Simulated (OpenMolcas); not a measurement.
# Slater/def2-TZVP run of C2H5F (SMILES CCF)

We compute energy and forces of C2H5F. 

Program for the calculation: OpenMolcas 26.06.

9 further runs of the same task are left out: 9 set aside as unsound or not needed.

**Measured values to compare with.**

From NIST CCCBDB, for the gas: dipole moment 1.96 D.

The results are compared with them further down.

### 1 The molecule

The species is C2H5F (8 atoms), meant as a singlet with charge 0. SMILES: `CCF`. Geometry: relaxed at PBE0-D4/def2-TZVP.

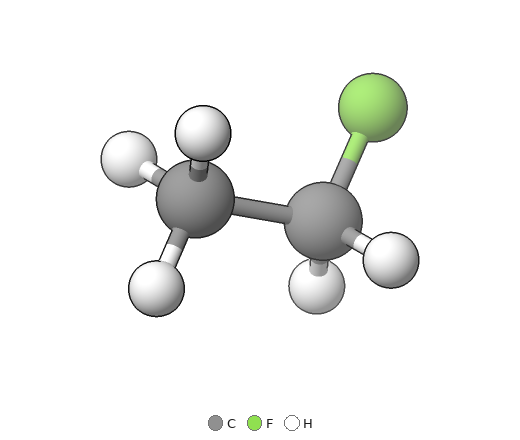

The structure, seen from a chosen angle (carbon grey, fluorine green, hydrogen white).

### 2 Energy and forces at Slater/def2-TZVP

Contents of job.input:

```
&GATEWAY
  BasLib=$CurrDir
  Coord
  8
  bohr
  C     -0.81579477     1.07128574    -0.50002153
  C      0.71507237    -1.13213492     0.43558187
  F      3.14318146    -0.35224495     1.03273533
  H     -2.72857555     0.44862098    -0.96867361
  H      0.03514891     1.88689154    -2.19283820
  H     -0.94542998     2.53790219     0.94448512
  H      0.87683292    -2.61065664    -1.00117690
  H     -0.10639158    -1.95775627     2.14446121
  Basis=def2-TZVP
  Group=NoSym

&SEWARD

&SCF
  KSDFT=HFS
  Thresholds=1e-11 1e-08 1e-08 1e-07
  PrOrbitals=0

&ALASKA
```

The basis set def2-TZVP is read from a file made from the Basis Set Exchange's data (not shown).

On the command line:

```console
$ export MOLCAS_MEM=1860
$ pymolcas job.input > job.log
```

The log of the run:

```text
--- Start Module: gateway ---
[...]
--- Stop Module: gateway /rc=_RC_ALL_IS_WELL_ ---
[...]
      Basis functions          123
[...]
--- Start Module: scf ---
[...]
       Convergence after  16 Iterations
[...]
::    Total KS-DFT energy                            -176.0467469959
[...]
      Total spin, S                                     0.0000000000
[...]
      Total electronic charge=   26.000000
      Total            charge=   -0.000000
[...]
      Dipole Moment (debye):
      Origin of the operator (angstrom)=    0.6127   -0.0784    0.1957
                   X= -1.6587E+00               Y= -3.1837E-01               Z= -4.5240E-01           Total=  1.7485E+00
      Quadrupole Moment (debye*angstrom):
[...]
--- Stop Module: scf /rc=_RC_ALL_IS_WELL_ ---
[...]
--- Start Module: alaska ---
[...]
 *              Molecular gradients               *
 **************************************************
  Irreducible representation: a
 ------------------------------------------------------------------------------------------
                              X                       Y                       Z
 ------------------------------------------------------------------------------------------
  C1               -5.32236079605042E-03    8.10177071340457E-03   -3.29073614486086E-03
  C2               -1.01898339006645E-04   -1.02865444228160E-02    2.06641643755545E-03
  F3               -1.13055820042387E-02   -4.04745334979739E-03   -2.68890720071946E-03
  H4                1.55340144120220E-02    4.53704810278532E-03    3.91345632790074E-03
  H5               -6.82441426380165E-03   -6.56995259322479E-03    1.37841866026167E-02
  H6                1.15045403840530E-03   -1.18937209453707E-02   -1.17678127416396E-02
  H7               -7.65225296331690E-04    1.28707912960224E-02    1.24360428208430E-02
  H8                7.63501224893992E-03    7.28806119889946E-03   -1.44526461016845E-02
[...]
--- Stop Module: alaska /rc=_RC_ALL_IS_WELL_ ---
[...]
```

Run time: 26 s. Hardware: 1 thread of Arm Neoverse V2, shared host; peak memory 0.8 GiB.

### 3 Summary of results

Level: Slater/def2-TZVP.

| quantity | value |
| --- | --- |
| total energy | -176.04675 Eh |
| dipole moment | 1.75 D |
| HOMO energy | -6.36 eV |
| LUMO energy | 1.35 eV |
| HOMO–LUMO gap | 7.71 eV |
| largest force on an atom | 0.921 eV/Å |

In words: The largest force is 0.92 eV/Å: the shape isn't a stationary point for this species at this level. The measured dipole moment is 1.96 D (NIST CCCBDB); the computed value is 0.21 D (11 %) too low.
